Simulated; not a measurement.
# BeNi: shifting one sublattice

The task, for BeNi: map the energy as every Ni atom is pushed off its site.

Program: an electronic-structure code. Level of theory: DFT PBEsol, scalar-relativistic, plane waves, PAW. These are calculated values, not measurements.

1 further run of the same task is left out (set aside as unsound or not needed).

## (1) The starting structure

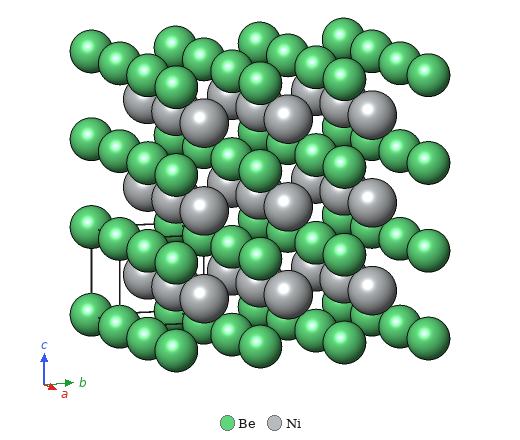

Start, viewed slightly off an axis; beryllium green, nickel light grey. 3×3×3 cells are drawn. Atoms on the faces are drawn again on the opposite ones.

Structure file:

```cif
data_structure
_symmetry_space_group_name_H-M 'Pm-3m'
_symmetry_Int_Tables_number 221
_cell_length_a 2.5870
_cell_length_b 2.5870
_cell_length_c 2.5870
_cell_angle_alpha 90.000
_cell_angle_beta 90.000
_cell_angle_gamma 90.000
_cell_volume 17.31
loop_
_atom_site_label
_atom_site_type_symbol
_atom_site_symmetry_multiplicity
_atom_site_Wyckoff_symbol
_atom_site_fract_x
_atom_site_fract_y
_atom_site_fract_z
_atom_site_occupancy
Be1 Be 1 a 0.00000 0.00000 0.00000 1
Ni1 Ni 1 b 0.50000 0.50000 0.50000 1
```

It goes back to an entry of the Materials Project, which need not be the stable form.

The cell is taken as given, not relaxed at this level.

## (2) Zero of energy

Reference values: F = -5896.3078 eV; pressure -0.84 GPa; largest force 0.000 eV/Å; gap on the mesh none (metal). It was computed beforehand with the settings of the runs below.

## (3) The scan: shifting one sublattice

Every Ni atom is moved by x along the Cartesian unit vector (-0.577, -0.577, -0.577); the cell and all other atoms stay fixed. Forces below are components along that vector, summed over the moved atoms.

## (4) x = -0.500 Å

Contents of input.yaml:

```yaml
crystal:
  lattice:
    - [2.58699959, 0.0, 0.0]
    - [0.0, 2.58699959, 0.0]
    - [0.0, 0.0, 2.58699959]
  atoms:
    - { symbol: Be, position: [0.0, 0.0, 0.0] }
    - { symbol: Ni, position: [0.6115868498, 0.6115868498, 0.6115868498] }
basis:
  ecutwfc: 420
kpoints:
  mp_grid: { grid: [18, 18, 18] }
hamiltonian:
  xc: pbesol
scf:
  occupations: { method: gaussian, width: 0.15 }
output:
  forces: true
  stress: true
  eigenvalues: true
```

On the command line:

```console
$ dft run input.yaml --threads 1 --pin off --max-ram 1228MiB --backend cpu --events-out ev --progress --plain --runs-dir out
```

The log of the run (excerpt; [...] marks lines left out):

```text
Warning: RAYON_NUM_THREADS=1 ignored (pool sized by the plan → 1); use --threads N
[...]
Pseudopotentials: kind: paw
Pseudopotential: Be, paw, valence charge 2, recommended cutoff 420 eV (normal), Be.paw
Pseudopotential: Ni, paw, valence charge 18, recommended cutoff 420 eV (normal), Ni.paw
Functional definition: PBEsol
[...]
Crystal: 2 atoms, lattice volume = 17.314 Å³
Basis set: ecut = 420 eV, 341 PW (Γ), exchange–correlation on 36×36×36 points (8 copies of the dense FFT grid, shifted against one another)
Bands: 14, of which v1, the nominal top of the filled ones, is band 10 counted from 1 (9 counted from 0)
Symmetry: 6 space group operations
Space group: R3m (ITA 160), of the structure as read, at distance tolerance 2.6e-5 Å
k-points: 580 of 5832 (time reversal used)
[...]
SCF iter   1: F=—  HF=-5895.196965 eV  |F-HF|=—  |Δ(HF+E_count)|=         —  Δρ=2.01e-2  dr2=3.83e-2  ethr=1.77e-3  ⟨swp⟩=5.0  Hψ=42036  notcnv=0
[...]
SCF iter   6: F=-5895.191501 eV  HF=-5895.191501 eV  |F-HF|=6.89e-10  |Δ(HF+E_count)|=   5.13e-9  Δρ=2.59e-6  dr2=1.03e-9  ethr=2.22e-10  ⟨swp⟩=3.1  Hψ=29356  notcnv=0
[...]
SCF converged after 6 iterations
Free energy (F): -5895.191501 eV
[...]
E sigma→0 (E₀):  -5895.186295 eV
Entropy (-TS):   -0.010411 eV (-5.206 meV/atom)
Fermi energy:    15.133332 eV
[...]
--- Forces (eV/Å), atoms counted from 1 ---
  atom   1  Be     3.16086533     3.16086533     3.16086533
  atom   2  Ni    -3.16087375    -3.16087375    -3.16087375
[...]
--- Stress (GPa, compression-positive) ---
       21.672562      17.410989      17.410989
       17.410989      21.672562      17.410989
       17.410989      17.410989      21.672562
  P = ⅓ Tr σ = 21.6726 GPa (216.726 kbar)
--- Band table (eV; the first three rows and the last of 580) ---
  k-point 0: bands = ["-88.2756", "-48.9272", "-48.7253", "-48.7253", "4.7485", "11.0724", "11.0724", "13.2509", "13.7152", "13.7152", "22.9299", "22.9690", "22.9690", "28.6106"]
[...]
```

Run time: 12 s. Hardware: 1 thread of an Arm CPU, shared host; peak memory 0.45 GiB.

## (5) Point x = 0.375 Å

Edit input.yaml of step 4 so:

```diff
@@ -7,3 +7,3 @@
     - { symbol: Be, position: [0.0, 0.0, 0.0] }
-    - { symbol: Ni, position: [0.6115868498, 0.6115868498, 0.6115868498] }
+    - { symbol: Ni, position: [0.4163098627, 0.4163098627, 0.4163098627] }
 basis:
```

On the command line:

```console
$ dft run input.yaml --threads 1 --pin off --max-ram 1228MiB --backend cpu --events-out ev --progress --plain --runs-dir out
```

The log of the run (excerpt; [...] marks lines left out):

```text
Warning: RAYON_NUM_THREADS=1 ignored (pool sized by the plan → 1); use --threads N
[...]
Pseudopotentials: kind: paw
Pseudopotential: Be, paw, valence charge 2, recommended cutoff 420 eV (normal), Be.paw
Pseudopotential: Ni, paw, valence charge 18, recommended cutoff 420 eV (normal), Ni.paw
Functional definition: PBEsol
[...]
Crystal: 2 atoms, lattice volume = 17.314 Å³
Basis set: ecut = 420 eV, 341 PW (Γ), exchange–correlation on 36×36×36 points (8 copies of the dense FFT grid, shifted against one another)
Bands: 14, of which v1, the nominal top of the filled ones, is band 10 counted from 1 (9 counted from 0)
Symmetry: 6 space group operations
Space group: R3m (ITA 160), of the structure as read, at distance tolerance 2.6e-5 Å
k-points: 580 of 5832 (time reversal used)
[...]
SCF iter   1: F=—  HF=-5895.744518 eV  |F-HF|=—  |Δ(HF+E_count)|=         —  Δρ=1.92e-2  dr2=3.43e-2  ethr=1.77e-3  ⟨swp⟩=5.0  Hψ=41597  notcnv=0
[...]
SCF iter   6: F=-5895.739579 eV  HF=-5895.739579 eV  |F-HF|=6.18e-11  |Δ(HF+E_count)|=  5.79e-10  Δρ=1.06e-6  dr2=1.33e-10  ethr=2.91e-11  ⟨swp⟩=2.3  Hψ=25538  notcnv=0
[...]
SCF converged after 6 iterations
Free energy (F): -5895.739579 eV
[...]
E sigma→0 (E₀):  -5895.734023 eV
Entropy (-TS):   -0.011112 eV (-5.556 meV/atom)
Fermi energy:    15.153498 eV
[...]
--- Forces (eV/Å), atoms counted from 1 ---
  atom   1  Be    -1.97712148    -1.97712148    -1.97712148
  atom   2  Ni     1.97712064     1.97712064     1.97712064
[...]
--- Stress (GPa, compression-positive) ---
       11.270065       9.188031       9.188031
        9.188031      11.270065       9.188031
        9.188031       9.188031      11.270065
  P = ⅓ Tr σ = 11.2701 GPa (112.701 kbar)
--- Band table (eV; the first three rows and the last of 580) ---
  k-point 0: bands = ["-88.2057", "-48.7878", "-48.6814", "-48.6814", "4.7066", "11.2651", "11.2651", "13.5223", "13.7758", "13.7758", "22.5517", "22.6167", "22.6167", "28.9641"]
[...]
```

Wall time 12 s (1 thread of an Arm CPU, shared host); peak memory 0.45 GiB.

## (6) x = -0.250 Å

Edit input.yaml of step 5 so:

```diff
@@ -7,3 +7,3 @@
     - { symbol: Be, position: [0.0, 0.0, 0.0] }
-    - { symbol: Ni, position: [0.4163098627, 0.4163098627, 0.4163098627] }
+    - { symbol: Ni, position: [0.5557934249, 0.5557934249, 0.5557934249] }
 basis:
```

On the command line:

```console
$ dft run input.yaml --threads 1 --pin off --max-ram 1228MiB --backend cpu --events-out ev --progress --plain --runs-dir out
```

The log of the run (excerpt; [...] marks lines left out):

```text
Warning: RAYON_NUM_THREADS=1 ignored (pool sized by the plan → 1); use --threads N
[...]
Pseudopotentials: kind: paw
Pseudopotential: Be, paw, valence charge 2, recommended cutoff 420 eV (normal), Be.paw
Pseudopotential: Ni, paw, valence charge 18, recommended cutoff 420 eV (normal), Ni.paw
Functional definition: PBEsol
[...]
Crystal: 2 atoms, lattice volume = 17.314 Å³
Basis set: ecut = 420 eV, 341 PW (Γ), exchange–correlation on 36×36×36 points (8 copies of the dense FFT grid, shifted against one another)
Bands: 14, of which v1, the nominal top of the filled ones, is band 10 counted from 1 (9 counted from 0)
Symmetry: 6 space group operations
Space group: R3m (ITA 160), of the structure as read, at distance tolerance 2.6e-5 Å
k-points: 580 of 5832 (time reversal used)
[...]
SCF iter   1: F=—  HF=-5896.077829 eV  |F-HF|=—  |Δ(HF+E_count)|=         —  Δρ=1.83e-2  dr2=3.08e-2  ethr=1.77e-3  ⟨swp⟩=5.0  Hψ=41424  notcnv=0
[...]
SCF iter   6: F=-5896.073065 eV  HF=-5896.073065 eV  |F-HF|=1.56e-10  |Δ(HF+E_count)|=  7.01e-10  Δρ=1.92e-6  dr2=3.69e-10  ethr=3.60e-11  ⟨swp⟩=2.2  Hψ=25775  notcnv=0
[...]
SCF converged after 6 iterations
Free energy (F): -5896.073065 eV
[...]
E sigma→0 (E₀):  -5896.067541 eV
Entropy (-TS):   -0.011046 eV (-5.523 meV/atom)
Fermi energy:    15.173212 eV
[...]
--- Forces (eV/Å), atoms counted from 1 ---
  atom   1  Be     1.14848141     1.14848141     1.14848141
  atom   2  Ni    -1.14847975    -1.14847975    -1.14847975
[...]
--- Stress (GPa, compression-positive) ---
        4.369829       3.875173       3.875173
        3.875173       4.369829       3.875173
        3.875173       3.875173       4.369829
  P = ⅓ Tr σ = 4.3698 GPa (43.698 kbar)
--- Band table (eV; the first three rows and the last of 580) ---
  k-point 0: bands = ["-88.1546", "-48.6924", "-48.6470", "-48.6470", "4.6795", "11.4004", "11.4004", "13.7132", "13.8224", "13.8224", "22.3137", "22.3572", "22.3572", "29.2366"]
[...]
```

Run time: 12 s. Hardware: 1 thread of an Arm CPU, shared host; peak memory 0.45 GiB.

## (7) All points together

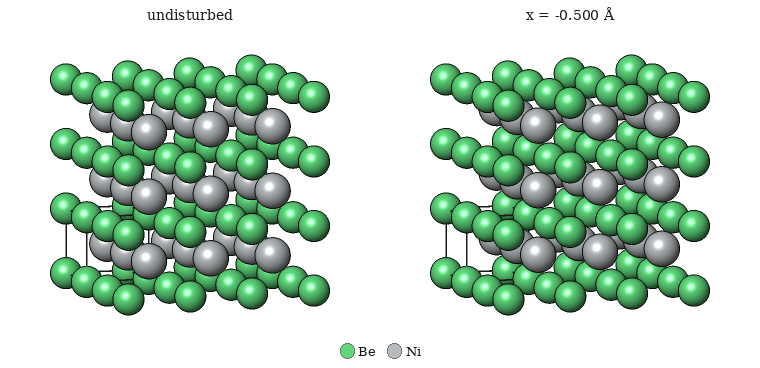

The undisturbed cell and the costliest point of the scan, at one scale, with neighbouring cells.

All points in order; energies are free energies above the reference cell:

```
 x (Å)  ΔE (meV/cell)  force on the moved atoms (eV/Å)  pressure (GPa)
-0.500         1116.3                            5.475            21.7
-0.250          234.8                            1.989             4.4
 0.000            0.0                            0.000            -0.8
 0.375          568.2                           -3.424            11.3
```

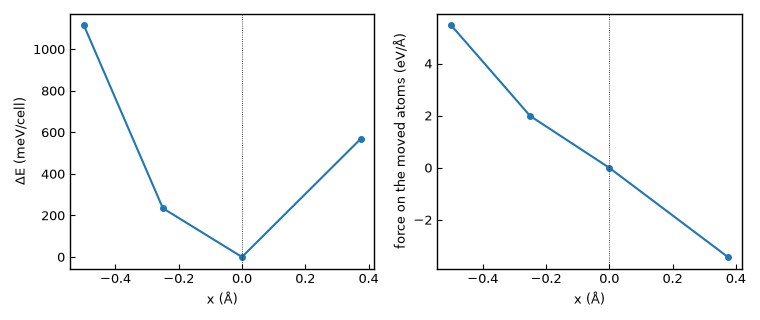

ΔE and force on the moved atoms along the scan.

## (8) What came out

| quantity | value |
| --- | --- |
| force constant along x, from the points at -0.250, 0 and 0.375 Å | 8.43 eV/Å² |

**Reading.** Near the site the force constant is 8.43 eV/Å². The step of 0.38 Å is wide, so anharmonic terms mix in. No sampled point lies below the undisturbed cell. The final runs have no spin polarisation, so no magnetic state was tried and one may lie lower.
